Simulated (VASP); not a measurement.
# NF3 on the (0 0 1) face of WS2, part 3 of 5

Wanted: the adsorption energy and geometry of NF3 on the (0 0 1) face of WS2. The molecule starts over a top site, tilted. The start is a cell from a database of measured crystal structures.

VASP 6.6.1, plane waves and PAW; the level of theory is named at each step.

So far. Step 2 (Surface relaxation): The run ended after 5 ionic steps, 0.059 eV below its first step, once the forces on the free atoms met EDIFFG = -0.03. Step 3 (Potential and states of the slab): The vacuum levels are read from the flat parts of the potential; both faces agree, as the slab has next to no dipole.

### 4. The free molecule

This step: RPBE with D3(BJ); plane waves and PAW (F, N) (VASP 6.6.1).

System of this step: NF3. The cell holds 4 atoms: 3 F and 1 N. Its edges and angles: a = 13.000 Å, b = 13.500 Å, c = 14.000 Å, α = 90.0°, β = 90.0°, γ = 90.0°. Vacuum lies along a, b and c.

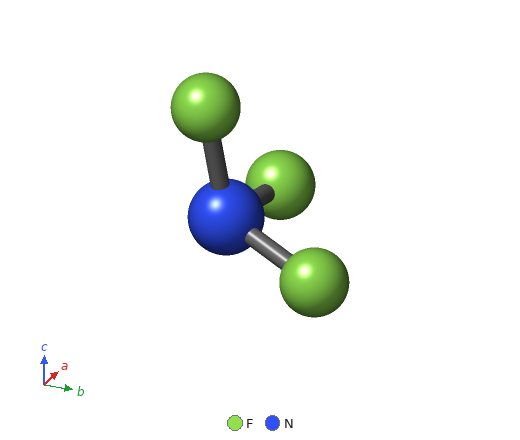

The cell of this step (fluorine green, nitrogen blue).

The adsorption energy needs the molecule on its own, relaxed in a large box with the same cutoff and functional.

Contents of INCAR:

```
SYSTEM = NF3
PREC = Normal
ENCUT = 400
EDIFF = 1E-05
NELM = 120
ISMEAR = 0
SIGMA = 0.01
LREAL = Auto
ALGO = Fast
GGA = RP
IVDW = 12
LORBIT = 11
LWAVE = .FALSE.
LCHARG = .FALSE.
NCORE = 4
IBRION = 2
NSW = 40
ISIF = 2
EDIFFG = -0.03
POTIM = 0.4
ISYM = 0
```

Contents of POSCAR:

```
NF3
1.0
   13.0000000000      0.0000000000      0.0000000000
    0.0000000000     13.5000000000      0.0000000000
    0.0000000000      0.0000000000     14.0000000000
F N
3 1
Direct
    0.5580367300      0.4423888700      0.5604785600
    0.4419632700      0.5576111300      0.5605857100
    0.5443523600      0.5415509000      0.4394142900
    0.4894065500      0.4901609300      0.5045928600
```

Contents of KPOINTS:

```
Automatic mesh
0
Gamma
1 1 1
0 0 0
```

Potentials, in the order of the species: F and N (PBE family, release 64).

Launch:

```sh
> mpirun -np 4 vasp_gam
```

The program printed:

```text
[banner, memory and clock lines left out]
running    4 mpi-ranks, on    1 nodes
 distrk:  each k-point on    4 cores,    1 groups
 distr:  one band on    4 cores,    1 groups

 POSCAR found type information on POSCAR F N
 POSCAR found :  2 types and       4 ions
|                                                                             |
|               ----> ADVICE to this user running VASP <----                  |
|                                                                             |
|     You have a (more or less) 'small supercell' and for smaller cells       |
|     it is recommended to use the reciprocal-space projection scheme!        |
|     The real-space optimization is not efficient for small cells and it     |
|     is also less accurate ...                                               |
|     Therefore, set LREAL=.FALSE. in the INCAR file.                         |
|                                                                             |

 [... a notice as in an earlier step ...]

 LDA part: xc-table for (Slater+PW92), standard interpolation
 POSCAR, INCAR and KPOINTS ok, starting setup
 FFT: planning ... GRIDC
 FFT: planning ... GRID_SOFT
 FFT: planning ... GRID
 WAVECAR not read
 entering main loop
       N       E                     dE             d eps       ncg     rms          rms(c)
DAV:   1     0.265387361730E+03    0.26539E+03   -0.65773E+03    50   0.718E+02
DAV:   2     0.928972944686E+02   -0.17249E+03   -0.17202E+03    67   0.173E+02
DAV:   3    -0.296588914164E+01   -0.95863E+02   -0.95806E+02    51   0.919E+01
DAV:   4    -0.160708473533E+02   -0.13105E+02   -0.13104E+02    36   0.480E+01
DAV:   5    -0.162712517074E+02   -0.20040E+00   -0.20036E+00    52   0.646E+00    0.102E+01
RMM:   6    -0.146702223287E+02    0.16010E+01   -0.47427E+00    34   0.144E+01    0.518E+00
RMM:   7    -0.145292794483E+02    0.14094E+00   -0.79400E-01    34   0.651E+00    0.229E+00
RMM:   8    -0.145164153397E+02    0.12864E-01   -0.18366E-01    34   0.342E+00    0.356E-01
RMM:   9    -0.145172995755E+02   -0.88424E-03   -0.21958E-02    36   0.108E+00    0.172E-01
RMM:  10    -0.145180799446E+02   -0.78037E-03   -0.68672E-03    35   0.544E-01    0.989E-02
RMM:  11    -0.145180808315E+02   -0.88690E-06   -0.19374E-03    34   0.314E-01    0.429E-02
RMM:  12    -0.145182080364E+02   -0.12720E-03   -0.43195E-04    36   0.121E-01    0.124E-02
RMM:  13    -0.145182386602E+02   -0.30624E-04   -0.82637E-05    26   0.478E-02    0.776E-03
RMM:  14    -0.145183336583E+02   -0.94998E-04   -0.22107E-05    23   0.245E-02    0.341E-03
RMM:  15    -0.145183573251E+02   -0.23667E-04   -0.39060E-06    19   0.105E-02    0.338E-03
RMM:  16    -0.145184003529E+02   -0.43028E-04   -0.11476E-05    22   0.127E-02    0.139E-03
RMM:  17    -0.145184125791E+02   -0.12226E-04   -0.28429E-06    15   0.778E-03    0.858E-04
RMM:  18    -0.145184218105E+02   -0.92314E-05   -0.17487E-06    14   0.643E-03
   1 F= -.14691311E+02 E0= -.14691311E+02  d E =-.146913E+02
 curvature:   0.00 expect dE= 0.000E+00 dE for cont linesearch  0.000E+00
 trial: gam= 0.00000 g(F)=  0.188E+01 g(S)=  0.000E+00 ort = 0.000E+00 (trialstep = 0.100E+01)
 search vector abs. value=  0.188E+01
 bond charge predicted
       N       E                     dE             d eps       ncg     rms          rms(c)
DAV:   1    -0.142732666182E+02    0.24515E+00   -0.36593E+02    34   0.175E+02    0.760E+00
RMM:   2    -0.141640757137E+02    0.10919E+00   -0.10655E+01    34   0.275E+01    0.348E+00
RMM:   3    -0.142327144229E+02   -0.68639E-01   -0.12080E+00    34   0.982E+00    0.239E+00
RMM:   4    -0.142753264574E+02   -0.42612E-01   -0.23615E-01    36   0.419E+00    0.752E-01
RMM:   5    -0.142874745067E+02   -0.12148E-01   -0.71555E-02    34   0.204E+00    0.570E-01
RMM:   6    -0.142817766066E+02    0.56979E-02   -0.10404E-02    34   0.842E-01    0.185E-01
RMM:   7    -0.142831627513E+02   -0.13861E-02   -0.29082E-03    36   0.362E-01    0.753E-02
RMM:   8    -0.142843188316E+02   -0.11561E-02   -0.54612E-04    36   0.148E-01    0.506E-02
RMM:   9    -0.142858054593E+02   -0.14866E-02   -0.46696E-04    34   0.158E-01    0.342E-02
RMM:  10    -0.142864551056E+02   -0.64965E-03   -0.12591E-04    32   0.625E-02    0.406E-02
RMM:  11    -0.142869833354E+02   -0.52823E-03   -0.16015E-04    31   0.750E-02    0.136E-02
RMM:  12    -0.142871385131E+02   -0.15518E-03   -0.53430E-05    27   0.369E-02    0.417E-03
RMM:  13    -0.142872656630E+02   -0.12715E-03   -0.11726E-05    21   0.185E-02    0.444E-03
RMM:  14    -0.142873201221E+02   -0.54459E-04   -0.35992E-06    18   0.104E-02    0.174E-03
RMM:  15    -0.142873547191E+02   -0.34597E-04   -0.19955E-06    16   0.788E-03    0.109E-03
RMM:  16    -0.142873647602E+02   -0.10041E-04   -0.10312E-06    18   0.659E-03    0.137E-03
RMM:  17    -0.142873730339E+02   -0.82737E-05   -0.11183E-07     9   0.385E-03
   2 F= -.14453054E+02 E0= -.14453054E+02  d E =0.238257E+00
[...]
3 F= -.15065906E+02 E0= -.15065906E+02  d E =-.374595E+00
[...]
4 F= -.15065784E+02 E0= -.15065784E+02  d E =-.374473E+00
[...]
5 F= -.15068683E+02 E0= -.15068683E+02  d E =-.289902E-02
[...]
6 F= -.15068771E+02 E0= -.15068771E+02  d E =-.298639E-02
[...]
7 F= -.15068778E+02 E0= -.15068778E+02  d E =-.745867E-05
 trial-energy change:   -0.000007  1 .order    0.000017   -0.001026    0.001059
 step:   0.4544(harm=  0.4544)  dis= 0.00141  next Energy=   -15.069023 (dE=-0.253E-03)
 bond charge predicted
       N       E                     dE             d eps       ncg     rms          rms(c)
DAV:   1    -0.148983675111E+02   -0.37634E-03   -0.52445E-02    34   0.216E+00    0.816E-02
RMM:   2    -0.148983459587E+02    0.21552E-04   -0.94090E-04    34   0.285E-01    0.409E-02
RMM:   3    -0.148983605951E+02   -0.14636E-04   -0.96976E-05    33   0.928E-02    0.174E-02
RMM:   4    -0.148983729821E+02   -0.12387E-04   -0.20928E-05    23   0.392E-02    0.629E-03
RMM:   5    -0.148983748410E+02   -0.18588E-05   -0.28093E-06    21   0.142E-02
   8 F= -.15069055E+02 E0= -.15069055E+02  d E =-.284354E-03
 curvature:  -0.23 expect dE=-0.938E-06 dE for cont linesearch -0.956E-07
 trial: gam=-0.01619 g(F)=  0.411E-05 g(S)=  0.000E+00 ort = 0.216E-04 (trialstep = 0.830E+00)
 search vector abs. value=  0.370E-05
 reached required accuracy - stopping structural energy minimisation
```

Wall time 33 s (4 MPI ranks of Intel Xeon 6975P-C (Granite Rapids), shared host); peak memory 1.1 GiB.

Parts of OUTCAR (step 4):

```text
 Found      1 irreducible k-points:

   k-points           NKPTS =      1   k-points in BZ     NKDIM =      1   number of bands    NBANDS=     17

   dimension x,y,z NGX =    64 NGY =   70 NGZ =   70
   dimension x,y,z NGXF=   128 NGYF=  140 NGZF=  140

   ENCUT  =  400.0 eV  29.40 Ry    5.42 a.u.  21.20 22.02 22.83*2*pi/ulx,y,z

   NELECT =      26.0000    total number of electrons

 Edisp (eV)   -0.17078

 E-fermi :  -8.7052

 k-point     1 :       0.0000    0.0000    0.0000
  band No.  band energies     occupation
    ...
      9     -11.5366      2.00000
     10     -10.5255      2.00000
     11     -10.5240      2.00000
     12     -10.1281      2.00000
     13      -8.8061      2.00000
     14      -2.3160      0.00000
     15      -1.9687      0.00000
     16      -1.9652      0.00000
     17      -0.2829      0.00000

 Edisp (eV)   -0.17068

  Total      -3.76835    -3.81612    -3.65873    -0.21332    -0.14952    -0.14998
  in kB      -2.45729    -2.48844    -2.38581    -0.13910    -0.09750    -0.09780
  external pressure =       -2.44 kB  Pullay stress =        0.00 kB

  energy-cutoff  :      400.00
  volume of cell :     2457.00
      direct lattice vectors                 reciprocal lattice vectors
    13.000000000  0.000000000  0.000000000     0.076923077  0.000000000  0.000000000
     0.000000000 13.500000000  0.000000000     0.000000000  0.074074074  0.000000000
     0.000000000  0.000000000 14.000000000     0.000000000  0.000000000  0.071428571

 POSITION                                       TOTAL-FORCE (eV/Angst)
 -----------------------------------------------------------------------------------
      7.28373      5.97652      7.86880         0.002183      0.002314      0.001110
      5.74998      7.55651      7.86994        -0.006769     -0.002972     -0.004467
      7.10283      7.33619      6.14755         0.001078      0.000555      0.002403
      6.30232      6.55889      7.02471         0.003507      0.000103      0.000953
 -----------------------------------------------------------------------------------
    total drift:                                0.006096     -0.002253     -0.009745

  FREE ENERGIE OF THE ION-ELECTRON SYSTEM (eV)
  ---------------------------------------------------
  free  energy   TOTEN  =       -15.0690552016 eV

  energy  without entropy=      -15.0690552016  energy(sigma->0) =      -15.06905520

 total charge
# of ion       s       p       d       tot
------------------------------------------
    1        1.802   4.273   0.000   6.075
    2        1.802   4.273   0.000   6.075
    3        1.802   4.273   0.000   6.075
    4        1.370   2.010   0.000   3.380
--------------------------------------------------
tot          6.777  14.829   0.000  21.606

[... 1 part as in an earlier step ...]

[... 3 further parts left out ...]
```

CONTCAR:

```
NF3
   1.00000000000000
    13.0000000000000000    0.0000000000000000    0.0000000000000000
     0.0000000000000000   13.5000000000000000    0.0000000000000000
     0.0000000000000000    0.0000000000000000   14.0000000000000000
  F               N
     3     1
Direct
     0.5602869248114787    0.4427048801511284    0.5620570099000439
     0.4423065100037373    0.5597411762917976    0.5621389071857629
     0.5463718596613033    0.5434217965498822    0.4391106478531857
     0.4847936155234768    0.4858439770071906    0.5017648550610098
```

The steps of the relaxation:

| step | energy less that of the first step (eV) | largest force (eV/Å) |
| --- | --- | --- |
| 1 | 0.0000 | 5.4273 |
| 2 | 0.2383 | 5.5476 |
| 3 | -0.3746 | 0.2077 |
| 4 | -0.3745 | 0.2341 |
| 5 | -0.3774 | 0.0979 |
| 6 | -0.3775 | 0.1264 |
| 7 | -0.3775 | 0.1311 |
| 8 | -0.3777 | 0.0086 |

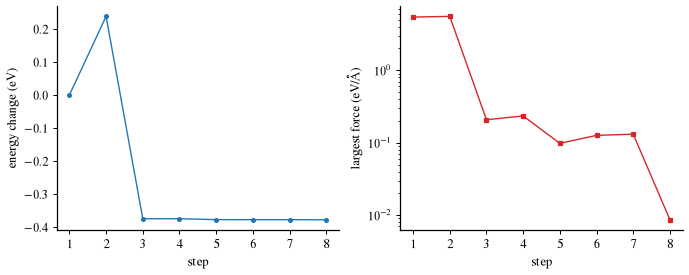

Energy and largest force along the relaxation.

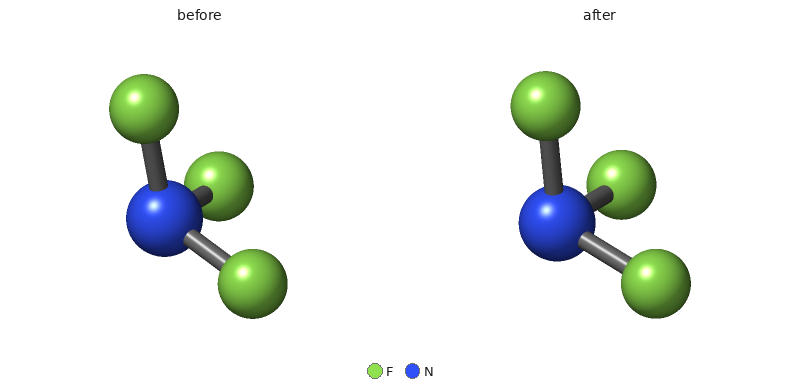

Before and after, at one scale.

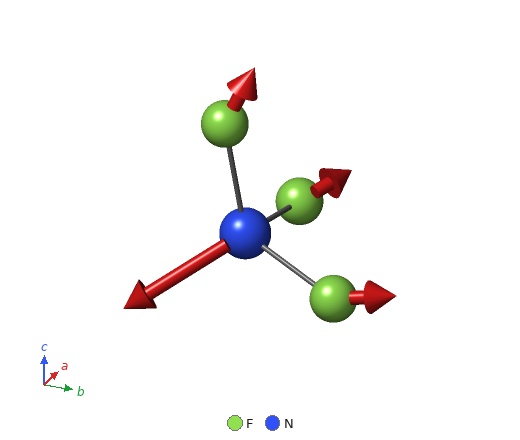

Displacements in the relaxation, exaggerated; the longest in the cell stands for 0.09 Å.

The atoms that moved most (Å):

```
atom      dx      dy      dz  length
  N4  -0.060  -0.058  -0.040   0.093
  F1   0.029   0.004   0.022   0.037
  F3   0.026   0.025  -0.004   0.037
  F2   0.004   0.029   0.022   0.036
```

The relaxed structure:

```
F N
1.0
    13.00000    0.00000    0.00000
     0.00000   13.50000    0.00000
     0.00000    0.00000   14.00000
F N
3 1
Cartesian
  7.2837 5.9765 7.8688
  5.7500 7.5565 7.8699
  7.1028 7.3362 6.1475
  6.3023 6.5589 7.0247
```

This step gave:

```yaml
electronic_cycles: 71
electrons: 26
free_energy_toten: -15.07 eV
gap_between_the_highest_filled_and_lowest_empty_level: 6.490 eV
```

The run ended after 8 ionic steps, 0.378 eV below its first step, once the forces on the free atoms met EDIFFG = -0.03.

Energy at zero smearing: -15.06906 eV.

[end of part 3 of 5]

[Lines on the potential files, build, host, timing and source positions are cut from VASP's logs without a mark.]

[Logs are printed without paths, hosts, clocks, repeated set-up lines and the standing remarks that a program may print on its own settings, such as how far it seeks lower states.]

[Hosts, paths, dates, database ids (printed as entryN), source tags and the programs' standing remarks are cut or masked in the printed files.]

[Runs that stopped without an error message from VASP are left out.]

[In band tables of VASP the shares of atoms and orbitals are scaled to a sum of 1 inside the atoms' spheres.]
